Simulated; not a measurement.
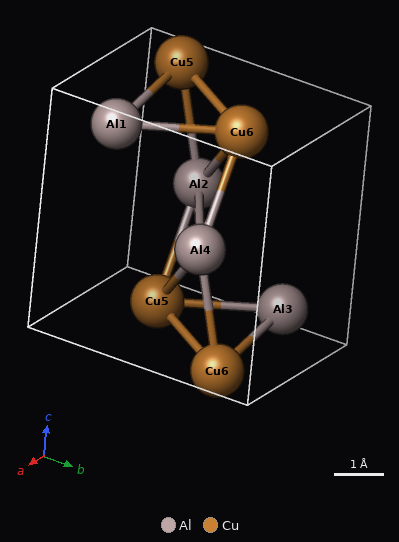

Fig. 1: The input geometry (ball-and-stick view of the cell of the calculation, seen slightly off an axis; atoms are numbered from 1 in the order of the input).

**Field-gradient calculation, with input and output: Al₂Cu**

Al₂Cu (I4/mcm, 6 atoms in the cell), computed with DFT, LDA, plane-wave PAW, default files, scalar-relativistic, frozen cores, no spin polarisation.

It belongs to a series of runs on one base structure; here: functional LDA at the relaxed positions. Figures and captions count atoms from 1; the log counts them from 0 in places.

### Input
```yaml
crystal:
  lattice:
    - [-3.0335, 3.0335, 2.4385]
    - [3.0335, -3.0335, 2.4385]
    - [3.0335, 3.0335, -2.4385]
  atoms:
    - { symbol: Al, position: [0.6581, 0.1581, 0.8162] }
    - { symbol: Al, position: [0.1581, 0.3419, 0.5] }
    - { symbol: Al, position: [0.3419, 0.8419, 0.1838] }
    - { symbol: Al, position: [0.8419, 0.6581, 0.5] }
    - { symbol: Cu, position: [0.25, 0.25, 0.0] }
    - { symbol: Cu, position: [0.75, 0.75, 0.0] }
kpoints:
  mp_grid: { grid: [12, 12, 12] }
scf:
  occupations: { method: fermi_dirac, width: 0.05 }
hamiltonian:
  xc: lda
  pseudopotentials: { kind: paw, frozen_core: stored }
output:
  forces: true
  stress: true
  populations: true
  efg: { quadrupole_moments_barn: { Al: 0.1466, Cu: -0.22 } }
```

Machine: 1 thread of Intel Xeon @ 2.50GHz (Skylake/Cascade Lake), 189 GiB of memory available, shared host.

Run as:
```bash
dft run input.yaml --threads 1 --pin off --max-ram 3072MiB --backend cpu --events-out ev --progress --plain --runs-dir out
```

### Output
```
Warning: [file] the record states the generating functional pbe (its physics header spells it `PBE`), which answers neither for hamiltonian.xc's functional nor for the lda family's, and the run keeps its frozen core as the file was made (hamiltonian.pseudopotentials.frozen_core says where one is remade) — results may be inconsistent (PPs are generated against a specific XC)
Warning: [file] the record states the generating functional pbe (its physics header spells it `PBE`), which answers neither for hamiltonian.xc's functional nor for the lda family's, and the run keeps its frozen core as the file was made (hamiltonian.pseudopotentials.frozen_core says where one is remade) — results may be inconsistent (PPs are generated against a specific XC)
Engine: dft, x86_64-unknown-linux-gnu
Pseudopotentials: kind: paw
Pseudopotential: Al, paw, valence charge 3, recommended cutoff 420 eV (normal), Al.paw
Pseudopotential: Cu, paw, valence charge 19, recommended cutoff 420 eV (normal), Cu.paw
Functional definition: SPW92
  exchange = slater_x
  correlation = pw_c
Crystal: 6 atoms, lattice volume = 89.758 Å³
Basis set: ecut = 420 eV, 1729 PW (Γ)
Bands: 31, of which v1, the nominal top of the filled ones, is band 25 counted from 1 (24 counted from 0)
Symmetry: 16 space group operations
Space group: I4/mcm (ITA 140), of the structure as read, at distance tolerance 4.5e-5 Å
k-points: 163 of 1728
Non-local potential: Al, projectors of the file, l = 0: 2, l = 1: 2, l = 2: 1
Non-local potential: Cu, projectors of the file, l = 0: 3, l = 1: 2, l = 2: 3, l = 3: 1
PAW form: soft (Blöchl's): semilocal exchange-correlation on the pseudo side does not see the compensation charge
PAW frozen core: Al, as the file was generated: the input asks for it (`frozen_core: stored`)
PAW frozen core: Cu, as the file was generated: the input asks for it (`frozen_core: stored`)
PAW one-centre angular grid: Al, 110 points (default); XC on 64 Gauss nodes
PAW one-centre angular grid: Cu, 590 points (default); XC on 64 Gauss nodes
Initial density: superposition of atomic densities (neutral atoms: chi_scale 0, normalization atom), corrected by the library's trained network
Initial wavefunctions: pseudopotential atomic-orbital guess
Functional: x = slater, c = lda
SCF iter   1: F=—  HF=-15163.965915 eV  |F-HF|=—  |Δ(HF+E_count)|=         —  Δρ=5.89e-3  dr2=2.91e-2  ethr=1.77e-3  ⟨swp⟩=8.0  Hψ=25578  notcnv=0  defer=17
preconditioner: auto → Kerker (q_TF=auto, 2.475 Å⁻¹)  [metal: Δε(μ)=0.019 eV  Ē_g=7.121 eV  σ=0.050 eV  W_gap=0.10  n_scr=16 (ndim 8)  ℏωp=22.9 eV  f_vac=0.000  D(μ)=2.06/eV (n_scr^D=12)]
SCF iter   2: F=—  HF=-15163.956645 eV  |F-HF|=—  |Δ(HF+E_count)|=   9.27e-3  Δρ=3.20e-3  dr2=2.07e-2  ethr=5.82e-5  ⟨swp⟩=2.0  Hψ=9459  notcnv=0  defer=127
SCF iter   3: F=—  HF=-15163.953022 eV  |F-HF|=—  |Δ(HF+E_count)|=   3.62e-3  Δρ=1.79e-3  dr2=5.69e-3  ethr=4.14e-5  ⟨swp⟩=1.0  Hψ=4927  notcnv=0  defer=127
SCF iter   4: F=—  HF=-15163.951355 eV  |F-HF|=—  |Δ(HF+E_count)|=   1.67e-3  Δρ=1.98e-4  dr2=3.70e-5  ethr=1.14e-5  ⟨swp⟩=2.0  Hψ=7625  notcnv=0  defer=127
SCF iter   5: F=—  HF=-15163.951334 eV  |F-HF|=—  |Δ(HF+E_count)|=   2.06e-5  Δρ=1.19e-4  dr2=9.27e-6  ethr=7.40e-8  ⟨swp⟩=2.0  Hψ=9002  notcnv=0  defer=127
SCF iter   6: F=—  HF=-15163.951332 eV  |F-HF|=—  |Δ(HF+E_count)|=   1.94e-6  Δρ=2.35e-5  dr2=4.15e-7  ethr=1.85e-8  ⟨swp⟩=2.4  Hψ=8545  notcnv=0  defer=127
SCF iter   7: F=—  HF=-15163.951332 eV  |F-HF|=—  |Δ(HF+E_count)|=   6.06e-8  Δρ=1.23e-5  dr2=1.01e-7  ethr=2.00e-10  ⟨swp⟩=7.4  Hψ=22100  notcnv=0
SCF iter   8: F=-15163.951332 eV  HF=-15163.951332 eV  |F-HF|=1.36e-9  |Δ(HF+E_count)|=   1.02e-8  Δρ=1.83e-6  dr2=2.81e-9  ethr=2.00e-10  ⟨swp⟩=3.1  Hψ=14053  notcnv=0
SCF 1 converged in 8 iterations: F = -15163.951332 eV  dr2 = 2.81e-9
  greatest PAW one-centre occupation: 1.000 electrons in one spin orbital (limit 2), on the Cu atom at site 5 (counted from 0), in its partial waves of l = 0
```

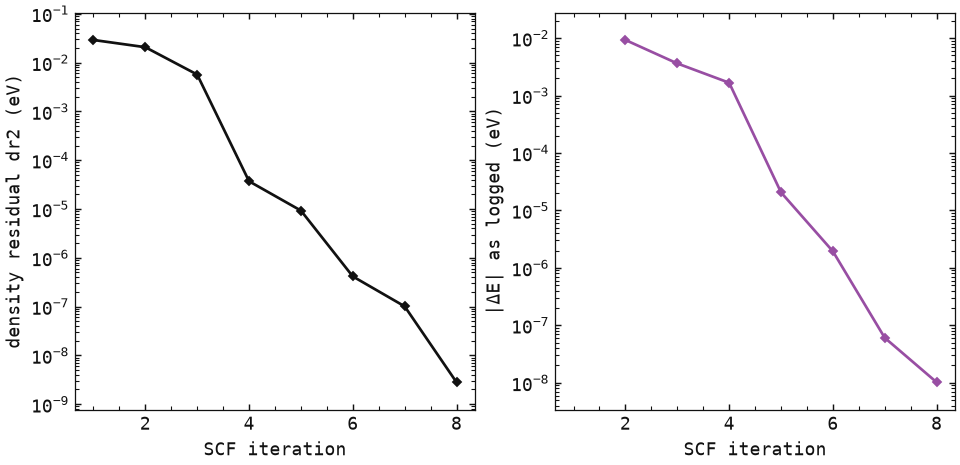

Fig. 2: Convergence of the self-consistent field: density residual dr2 and size of the energy change against the SCF iteration. The residual falls at every step.

```
SCF converged after 8 iterations
Free energy (F): -15163.951332 eV
Harris-Foulkes:  -15163.951332 eV  (|F-HF|=1.36e-9)
Internal energy: -15163.934661 eV  (E = F + TS)
E sigma→0 (E₀):  -15163.942996 eV
Entropy (-TS):   -0.016671 eV (-2.778 meV/atom)
Fermi energy:    10.040648 eV
--- Per-component energies (eV) ---
  E_band       = -938.288431
  E_kinetic    = 692.257294
  E_local      = -12448.188469  (includes V_loc(G=0)·N_el)
  E_nonlocal   = 809.175660
  E_hartree    = 5632.630039
  E_xc         = -337.498553
  E_vxc        = -350.983286  (∫ρ·V_xc dr)
  E_paw        = -4951.354132  (= ΣΔE_a)
  E_vpaw       = -905.817014  (= ΣTr[D̂ρ^β])
  E_aug_tail   = 0.000569  (compensation charges beyond the density's cutoff)
  E_ewald      = -4560.957069
  E_smearing   = -0.016671  (= −TS)
  E_closure    = -0.000000  (closes the sum)
  Σ components = -15163.951332   (vs F -15163.951332, Δ=0.00e0)
--- Forces (eV/Å), atoms counted from 1 ---
  atom   1  Al     0.07763336     0.07763336     0.00000000
  atom   2  Al    -0.07763336     0.07763336     0.00000000
  atom   3  Al    -0.07763336    -0.07763336     0.00000000
  atom   4  Al     0.07763336    -0.07763336     0.00000000
  atom   5  Cu     0.00000000    -0.00000000     0.00000000
  atom   6  Cu     0.00000000     0.00000000     0.00000000
  max |Σ_I F_I| component: 1.73e-17 eV/Å
--- Stress (GPa, compression-positive) ---
       -6.060838       0.000000       0.000000
        0.000000      -6.060838       0.000000
       -0.000000      -0.000000      -6.398957
  P = ⅓ Tr σ = -6.1735 GPa (-61.735 kbar)
--- PAW observables at the nuclei: V_zz in 10²¹ V/m², potentials from the cell's mean, atoms counted from 1 ---
  atom   1  Al V_zz =    -0.719897   η = 0.6592   by run symmetry: allowed   C_q = -2.5519 MHz
            electrostatic potential = -1231.476620 V   contact ρ = none
  atom   2  Al V_zz =    -0.719897   η = 0.6592   by run symmetry: allowed   C_q = -2.5519 MHz
            electrostatic potential = -1231.476620 V   contact ρ = none
  atom   3  Al V_zz =    -0.719897   η = 0.6592   by run symmetry: allowed   C_q = -2.5519 MHz
            electrostatic potential = -1231.476620 V   contact ρ = none
  atom   4  Al V_zz =    -0.719897   η = 0.6592   by run symmetry: allowed   C_q = -2.5519 MHz
            electrostatic potential = -1231.476620 V   contact ρ = none
  atom   5  Cu V_zz =    -2.637311   η = 0.0000   by run symmetry: allowed   C_q = +14.0294 MHz
            electrostatic potential = -3755.343743 V   contact ρ = none
  atom   6  Cu V_zz =    -2.637311   η = 0.0000   by run symmetry: allowed   C_q = +14.0294 MHz
            electrostatic potential = -3755.343743 V   contact ρ = none
--- Band table (eV; the first three rows and the last of 163) ---
  k-point 0: bands = ["-102.7967", "-102.7876", "-60.6155", "-60.6155", "-60.6066", "-60.6066", "-60.5996", "-60.5020", "-0.6493", "4.7478", "4.9428", "4.9465", "4.9465", "5.8564", "5.9937", "6.2852", "6.5889", "6.8504", "6.8504", "7.1574", "7.1574", "8.0562", "8.7136", "8.9097", "8.9097", "9.2777", "9.6239", "10.1551", "11.4755", "11.4755", "11.6482"]
  k-point 1: bands = ["-102.7967", "-102.7876", "-60.6155", "-60.6155", "-60.6066", "-60.6066", "-60.5996", "-60.5020", "-0.5927", "4.6712", "4.9218", "4.9336", "4.9645", "5.8243", "6.0033", "6.2643", "6.5331", "6.6296", "6.8499", "6.8504", "7.2379", "8.4373", "8.5721", "8.6772", "8.9714", "9.3823", "9.8077", "10.4791", "11.6458", "11.6946", "11.7681"]
  k-point 2: bands = ["-102.7967", "-102.7876", "-60.6155", "-60.6155", "-60.6066", "-60.6066", "-60.5996", "-60.5020", "-0.4231", "4.2914", "4.8958", "4.9328", "5.0165", "5.7489", "6.0316", "6.0829", "6.1725", "6.4397", "6.8485", "6.8505", "7.4562", "8.2469", "8.2721", "8.6591", "9.1077", "9.3033", "10.7366", "11.1591", "12.0972", "12.1294", "12.2475"]
  k-point 162: bands = ["-102.7967", "-102.7876", "-60.6155", "-60.6155", "-60.6066", "-60.6066", "-60.5996", "-60.5021", "3.0935", "3.1454", "3.3199", "3.3199", "4.7735", "5.2564", "5.2564", "5.5104", "5.6449", "5.9365", "5.9484", "6.2653", "6.7207", "6.8431", "6.8431", "8.2612", "12.5461", "12.9910", "12.9910", "13.4073", "13.9862", "14.7358", "14.7358"]
--- Löwdin populations: 6 sites ---
  site symbol       q [e]
     0     Al      3.2280
     1     Al      3.2280
     2     Al      3.2280
     3     Al      3.2280
     4     Cu     18.3777
     5     Cu     18.3777
  spilling = 0.006655 (of n_electrons = 50.000000)
```

### File populations.tsv
```
# site	symbol	l	j	q
# orbitals = lowdin
# n_electrons = 50.000000
# spilling = 0.006655
0	Al	0_3S	-	1.036881
0	Al	1_3P	-	2.191083
1	Al	0_3S	-	1.036881
1	Al	1_3P	-	2.191083
2	Al	0_3S	-	1.036881
2	Al	1_3P	-	2.191083
3	Al	0_3S	-	1.036881
3	Al	1_3P	-	2.191083
4	Cu	0_3S	-	1.986756
4	Cu	0_4S	-	0.689415
4	Cu	1_3P	-	5.996839
4	Cu	2_3D	-	9.704690
5	Cu	0_3S	-	1.986756
5	Cu	0_4S	-	0.689415
5	Cu	1_3P	-	5.996839
5	Cu	2_3D	-	9.704690
```

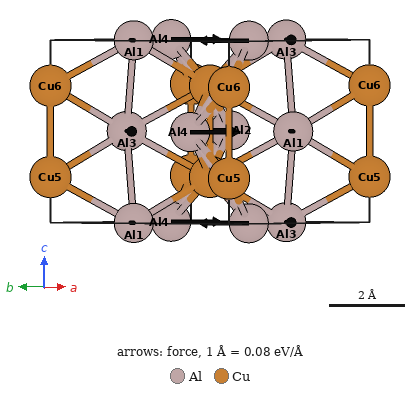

Fig. 3: Forces on the atoms as black arrows (ball-and-stick view of the cell 2 times as large as that of the calculation, set on its symmetry axes, seen at an oblique angle; atoms are numbered from 1 in the order of the input). The largest act on all 4 Al atoms (0.11 eV/Å). The geometry is not a stationary point of this energy.

### Summary

```csv
quantity,value
outcome,converged
space group (tolerance 0.01 Å),I4/mcm (140)
electrons treated,50
free energy,−15163.9513 eV
Fermi energy,10.041 eV
pressure,−6.17 GPa
field gradient V_zz (10²¹ V/m²),"Al −0.72, Al −0.72, Al −0.72, Al −0.72, Cu −2.64, Cu −2.64"
"largest force (length of the vector), held atoms and coordinates included",0.110 eV/Å
wall time,68 s
peak memory,0.59 GiB
```

### Remarks

Warnings of the run: the PAW datasets were made with another functional. The cell is under a tension of 6.2 GPa at this level, so it is not at its equilibrium volume.
